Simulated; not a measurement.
**Ti3Al: one change and its effect**

System: Ti3Al (8 atoms in the cell).
Method of run 1: DFT LDA, scalar-relativistic, plane waves, PAW, PAW set soft_1, no spin polarisation.

The structure derives from an entry of the Crystallography Open Database. Text and figures count atoms from 1; the logs count them from 0 in places.

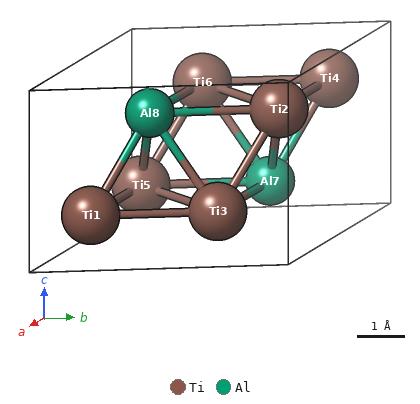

Figure 1. The structure as given in the input (ball-and-stick view of the cell of the calculation, seen slightly off an axis; atoms are numbered from 1 in the order of the input). An atom can appear more than once, as a periodic image. Near neighbours in the periodic cell (some may lie outside the picture): Ti has 4 Al at 2.55 to 2.78 Å and 8 Ti at 2.59 to 2.83 Å; Al has 12 Ti at 2.55 to 2.78 Å.

### The input, run 1
```yaml
crystal:
  lattice:
    - [5.5595, 0.0, 0.0]
    - [-2.77975, 4.8146682323, 0.0]
    - [0.0, 0.0, 4.0185]
  atoms:
    - { symbol: Ti, position: [0.8302530221, 0.1697469779, 0.25] }
    - { symbol: Ti, position: [0.6605060441, 0.8302530221, 0.75] }
    - { symbol: Ti, position: [0.8302530221, 0.6605060441, 0.25] }
    - { symbol: Ti, position: [0.1697469779, 0.8302530221, 0.75] }
    - { symbol: Ti, position: [0.3394939559, 0.1697469779, 0.25] }
    - { symbol: Ti, position: [0.1697469779, 0.3394939559, 0.75] }
    - { symbol: Al, position: [0.3333333333, 0.6666666667, 0.25] }
    - { symbol: Al, position: [0.6666666667, 0.3333333333, 0.75] }
basis:
  ecutwfc: 520.0
kpoints:
  mp_grid: { grid: [9, 9, 10] }
hamiltonian:
  xc: lda
  pseudopotentials: { kind: paw, paw: { folder: soft_1 } }
scf:
  occupations: { method: gaussian, width: 0.15 }
output:
  forces: true
  stress: true
  eigenvalues: true
```

Command:
```bash
dft run input.yaml --threads 4 --pin off --max-ram 8192MiB --backend cpu --events-out ev --progress --plain --runs-dir out
```

Hardware: 4 threads of Arm Neoverse V2, 24 GiB of memory available, shared host.

### Output, shortened to warnings, some set-up lines, iterations and results (run 1)
```
Warning: [file] the record states the generating functional pbe (its physics header spells it `PBE`), which answers neither for hamiltonian.xc's functional nor for the lda family's — results may be inconsistent (PPs are generated against a specific XC)
Warning: [file] the record states the generating functional pbe (its physics header spells it `PBE`), which answers neither for hamiltonian.xc's functional nor for the lda family's — results may be inconsistent (PPs are generated against a specific XC)
Basis set: ecut = 520 eV, 2937 PW (Γ)
Symmetry: 24 space group operations
k-points: 72 of 810
Initial density: superposition of atomic densities (chi_scale 0.1, normalization cell, long waves kept (reshape's long-wave potential 0.00 eV rms))
[...]
SCF iter   1: F=—  HF=-15729.368195 eV  |F-HF|=—  |Δ(HF+E_count)|=         —  Δρ=5.37e-2  dr2=2.91e0  ethr=3.10e-3  ⟨swp⟩=6.0  Hψ=11639  notcnv=0
SCF iter   2: F=—  HF=-15728.442322 eV  |F-HF|=—  |Δ(HF+E_count)|=   9.26e-1  Δρ=2.51e-2  dr2=6.64e-1  ethr=3.10e-3  ⟨swp⟩=2.0  Hψ=5284  notcnv=0  defer=89
SCF iter   3: F=—  HF=-15728.191923 eV  |F-HF|=—  |Δ(HF+E_count)|=   2.50e-1  Δρ=6.49e-3  dr2=5.94e-2  ethr=8.51e-4  ⟨swp⟩=2.0  Hψ=4643  notcnv=0  defer=89
SCF iter   4: F=—  HF=-15728.170796 eV  |F-HF|=—  |Δ(HF+E_count)|=   2.11e-2  Δρ=1.16e-3  dr2=2.58e-3  ethr=7.61e-5  ⟨swp⟩=2.0  Hψ=4329  notcnv=0  defer=89
SCF iter   5: F=—  HF=-15728.169916 eV  |F-HF|=—  |Δ(HF+E_count)|=   8.81e-4  Δρ=2.73e-4  dr2=4.93e-5  ethr=3.31e-6  ⟨swp⟩=2.0  Hψ=4381  notcnv=0  defer=89
SCF iter   6: F=—  HF=-15728.169903 eV  |F-HF|=—  |Δ(HF+E_count)|=   1.27e-5  Δρ=4.27e-5  dr2=1.52e-6  ethr=6.32e-8  ⟨swp⟩=3.0  Hψ=6815  notcnv=0  defer=88
SCF iter   7: F=-15728.169903 eV  HF=-15728.169903 eV  |F-HF|=5.83e-8  |Δ(HF+E_count)|=   5.23e-7  Δρ=1.05e-5  dr2=9.54e-8  ethr=1.28e-10  ⟨swp⟩=10.3  Hψ=13433  notcnv=0
SCF 1 converged in 7 iterations: F = -15728.169903 eV  dr2 = 9.54e-8
SCF converged after 7 iterations
Free energy (F): -15728.169903 eV
Harris-Foulkes:  -15728.169903 eV  (|F-HF|=5.83e-8)
Internal energy: -15728.115299 eV  (E = F + TS)
E sigma→0 (E₀):  -15728.142601 eV
Entropy (-TS):   -0.054604 eV (-6.826 meV/atom)
Fermi energy:    15.220315 eV
--- Per-component energies (eV) ---
  E_band       = -708.818006
  E_kinetic    = 1779.677293
  E_local      = -5342.132013  (includes V_loc(G=0)·N_el)
  E_nonlocal   = 423.717376
  E_hartree    = 2227.013658
  E_xc         = -781.944851
  E_vxc        = -950.325568  (∫ρ·V_xc dr)
  E_paw        = -6864.696137  (= ΣΔE_a)
  E_vpaw       = -1073.769272  (= ΣTr[D̂ρ^β])
  E_aug_tail   = -0.000170  (compensation charges beyond the density's cutoff)
  E_ewald      = -7171.817593
  E_core_change = 2.067137  (= ΣΔE_core)
  E_smearing   = -0.054604  (= −TS)
  E_closure    = 0.000000  (closes the sum)
  Σ components = -15728.169903   (vs F -15728.169903, Δ=0.00e0)
--- Forces (eV/Å), atoms counted from 1 ---
  atom   1  Ti     0.04105157    -0.02370114     0.00000000
  atom   2  Ti     0.04105157     0.02370114     0.00000000
  atom   3  Ti     0.00000000     0.04740227     0.00000000
  atom   4  Ti    -0.04105157     0.02370114     0.00000000
  atom   5  Ti    -0.04105157    -0.02370114     0.00000000
  atom   6  Ti     0.00000000    -0.04740227     0.00000000
  atom   7  Al     0.00000000     0.00000000     0.00000000
  atom   8  Al     0.00000000    -0.00000000     0.00000000
  max |Σ_I F_I| component: 1.50e-17 eV/Å
--- Stress (GPa, compression-positive) ---
       19.626282       0.000000       0.000000
        0.000000      19.626282       0.000000
        0.000000       0.000000      40.656842
  P = ⅓ Tr σ = 26.6365 GPa (266.365 kbar)
```

Run 2 used a changed input.

### The two runs side by side

| quantity | run 1 | run 2 |
| --- | --- | --- |
| outcome | converged | converged |
| free energy per atom (eV) | −1966.0212 | −1966.1465 |
| energy per atom, smearing taken to zero (eV) | −1966.0178 | −1966.1435 |
| gap on the mesh (eV) | 0.00 | 0.00 |
| pressure (GPa) | 26.64 | 16.91 |
| volume per atom (Å³) | 13.45 | 14.06 |
| largest force (eV/Å) | 0.047 | 0.026 |
| SCF iterations | 7 | 8 |
| irreducible k-points | 72 | 72 |
| plane waves at Γ | 2937 | 2997 |
| wall time (shared host) | 9.2 s | 10 s |

Which change of the input explains these differences?

The change (lines with − go, lines with + come):
```diff
-    - [0.0, 0.0, 4.0185]
+    - [0.0, 0.0, 4.2012]
```

With the same functional and potentials, run 2 lies 125.3 meV per atom lower. The pressure goes from 26.64 to 16.91 GPa. The largest force goes from 0.047 to 0.026 eV/Å. The volume per atom goes from 13.45 to 14.06 Å³. The SCF takes 8 iterations against 7. The plane waves at Γ go from 2937 to 2997.

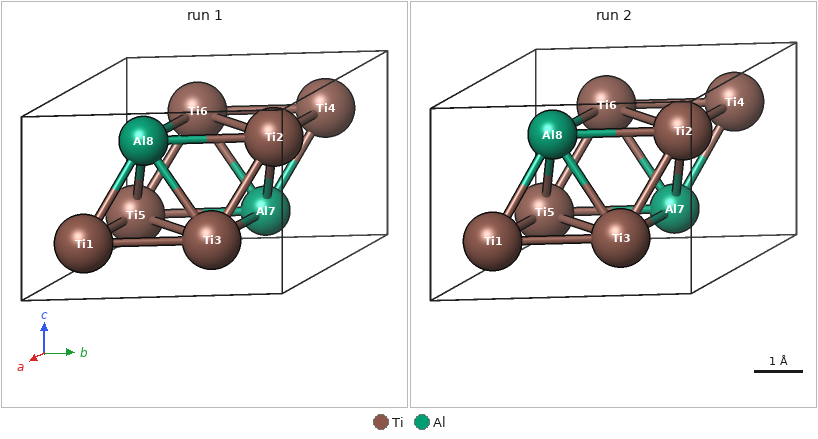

Figure 2. The two input geometries at one scale (ball-and-stick view of the cell of the calculation, seen slightly off an axis). No atom moves by more than 0.005 Å relative to the cell. Cell: a = b stay at 5.559 Å, c 4.019 → 4.201 Å (+4.5 %). Volume +4.5 %. Among the contacts that change: Ti1–Al8 2.553 → 2.626 Å, Ti1–Ti2 2.590 → 2.662 Å.

### Output, shortened to warnings, some set-up lines, iterations and results (run 2)
```
Warning: [file] the record states the generating functional pbe (its physics header spells it `PBE`), which answers neither for hamiltonian.xc's functional nor for the lda family's — results may be inconsistent (PPs are generated against a specific XC)
Warning: [file] the record states the generating functional pbe (its physics header spells it `PBE`), which answers neither for hamiltonian.xc's functional nor for the lda family's — results may be inconsistent (PPs are generated against a specific XC)
Basis set: ecut = 520 eV, 2997 PW (Γ)
Symmetry: 24 space group operations
k-points: 72 of 810
Initial density: superposition of atomic densities (chi_scale 0.1, normalization cell, long waves kept (reshape's long-wave potential 0.00 eV rms))
[...]
SCF iter   1: F=—  HF=-15730.399642 eV  |F-HF|=—  |Δ(HF+E_count)|=         —  Δρ=5.37e-2  dr2=3.08e0  ethr=3.10e-3  ⟨swp⟩=6.2  Hψ=11728  notcnv=0
SCF iter   2: F=—  HF=-15729.445789 eV  |F-HF|=—  |Δ(HF+E_count)|=   9.54e-1  Δρ=2.48e-2  dr2=6.83e-1  ethr=3.10e-3  ⟨swp⟩=2.0  Hψ=5290  notcnv=0  defer=89
SCF iter   3: F=—  HF=-15729.193644 eV  |F-HF|=—  |Δ(HF+E_count)|=   2.52e-1  Δρ=6.29e-3  dr2=5.91e-2  ethr=8.76e-4  ⟨swp⟩=2.0  Hψ=4719  notcnv=0  defer=89
SCF iter   4: F=—  HF=-15729.173305 eV  |F-HF|=—  |Δ(HF+E_count)|=   2.03e-2  Δρ=1.12e-3  dr2=2.53e-3  ethr=7.58e-5  ⟨swp⟩=2.0  Hψ=4730  notcnv=0  defer=89
SCF iter   5: F=—  HF=-15729.172365 eV  |F-HF|=—  |Δ(HF+E_count)|=   9.40e-4  Δρ=2.33e-4  dr2=3.62e-5  ethr=3.25e-6  ⟨swp⟩=2.0  Hψ=4341  notcnv=0  defer=89
SCF iter   6: F=—  HF=-15729.172355 eV  |F-HF|=—  |Δ(HF+E_count)|=   1.01e-5  Δρ=4.16e-5  dr2=1.39e-6  ethr=4.64e-8  ⟨swp⟩=2.0  Hψ=4485  notcnv=0  defer=89
SCF iter   7: F=—  HF=-15729.172354 eV  |F-HF|=—  |Δ(HF+E_count)|=   4.20e-7  Δρ=1.16e-5  dr2=1.18e-7  ethr=1.28e-10  ⟨swp⟩=10.3  Hψ=13364  notcnv=0
SCF iter   8: F=-15729.172354 eV  HF=-15729.172354 eV  |F-HF|=1.50e-9  |Δ(HF+E_count)|=   4.04e-8  Δρ=1.40e-6  dr2=2.35e-9  ethr=1.28e-10  ⟨swp⟩=4.1  Hψ=10141  notcnv=0
SCF 1 converged in 8 iterations: F = -15729.172354 eV  dr2 = 2.35e-9
SCF converged after 8 iterations
Free energy (F): -15729.172354 eV
Harris-Foulkes:  -15729.172354 eV  (|F-HF|=1.50e-9)
Internal energy: -15729.124393 eV  (E = F + TS)
E sigma→0 (E₀):  -15729.148374 eV
Entropy (-TS):   -0.047961 eV (-5.995 meV/atom)
Fermi energy:    14.450521 eV
--- Per-component energies (eV) ---
  E_band       = -768.682256
  E_kinetic    = 1768.248104
  E_local      = -5471.335102  (includes V_loc(G=0)·N_el)
  E_nonlocal   = 420.398451
  E_hartree    = 2264.496459
  E_xc         = -778.321404
  E_vxc        = -945.651190  (∫ρ·V_xc dr)
  E_paw        = -6861.877766  (= ΣΔE_a)
  E_vpaw       = -1069.338328  (= ΣTr[D̂ρ^β])
  E_aug_tail   = -0.000155  (compensation charges beyond the density's cutoff)
  E_ewald      = -7072.800118
  E_core_change = 2.067137  (= ΣΔE_core)
  E_smearing   = -0.047961  (= −TS)
  E_closure    = -0.000000  (closes the sum)
  Σ components = -15729.172354   (vs F -15729.172354, Δ=0.00e0)
--- Forces (eV/Å), atoms counted from 1 ---
  atom   1  Ti     0.02279659    -0.01316162     0.00000000
  atom   2  Ti     0.02279659     0.01316162     0.00000000
  atom   3  Ti     0.00000000     0.02632324     0.00000000
  atom   4  Ti    -0.02279659     0.01316162     0.00000000
  atom   5  Ti    -0.02279659    -0.01316162     0.00000000
  atom   6  Ti     0.00000000    -0.02632324     0.00000000
  atom   7  Al     0.00000000    -0.00000000     0.00000000
  atom   8  Al     0.00000000     0.00000000     0.00000000
  max |Σ_I F_I| component: 7.52e-18 eV/Å
--- Stress (GPa, compression-positive) ---
       12.613649       0.000000       0.000000
       -0.000000      12.613649       0.000000
        0.000000       0.000000      25.495898
  P = ⅓ Tr σ = 16.9077 GPa (169.077 kbar)
```

For both runs: Warnings: the PAW datasets were made with another functional.
